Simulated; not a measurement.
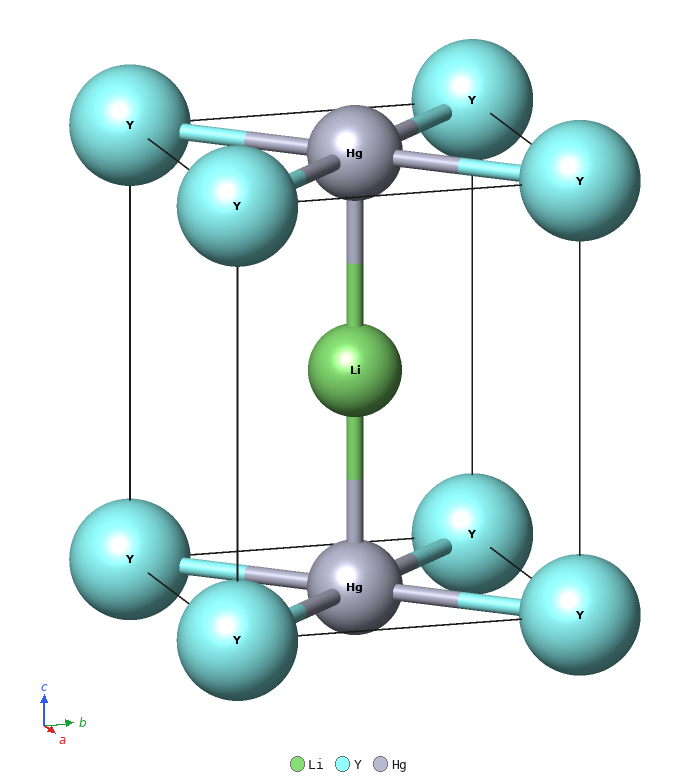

Ball-and-stick representation of a periodic structure, projected slightly off an axis. The wireframe shows the conventional unit cell. Cell: a = 4.22 Å, b = 4.22 Å, c = 5.25 Å, α = 90.00°, β = 90.00°, γ = 90.00°.

Provenance: a structure type filled with these elements by a generator (whether the compound takes this form wasn't checked). Earlier steps of the study may have refined or changed the cell and positions. It was run through an electronic-structure code as a DFT input.

Q: What structure is drawn here?

A: The material is LiYHg. It is primitive tetragonal, space group P4/mmm (No. 123). With Z = 1, the cell contains 1 Li, 1 Y, 1 Hg. Li is coordinated by two Hg in a linear arrangement at about 2.6 Å. Y sits among four Hg in a square planar arrangement at about 3.0 Å. Hg bonds to four Y and two Li in a distorted octahedral arrangement (about 3.0 Å to Y, 2.6 Å to Li). The bonds build a three-dimensional framework.

The calculation used DFT PBE, scalar-relativistic, plane waves, PAW, with a cutoff energy of 420 eV, a 12×12×10 mesh of k-points, Gaussian smearing of 0.1 eV, no spin polarisation.

Q: Metal or not?

A: A metal: bands cross the Fermi level.

Q: How are the electrons shared out in a Bader analysis?

A: Li +0.84 e; Y +1.43 e; Hg -2.26 e.

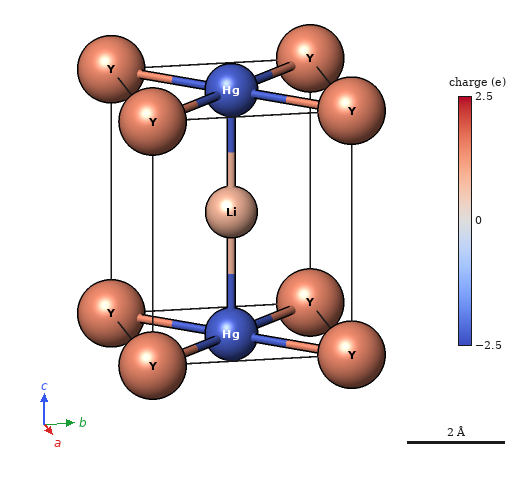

The atoms coloured by those charges. The run's cell of 3 atoms is drawn.

Q: Are forces and stress small enough to call this relaxed?

A: Yes. All forces vanish to within 0.01 eV/Å. The pressure is 0.0 GPa, close to zero.

The PBE single point behind this (3 atoms in its input) took 99 s of wall time on one thread of Arm Neoverse N1, with a peak memory of 0.66 GiB. Launch command: `dft run input.yaml --threads 1 --pin off --max-ram 2048MiB --backend cpu --events-out ev --progress --plain --runs-dir out`. The host was shared, and the program was a development build.
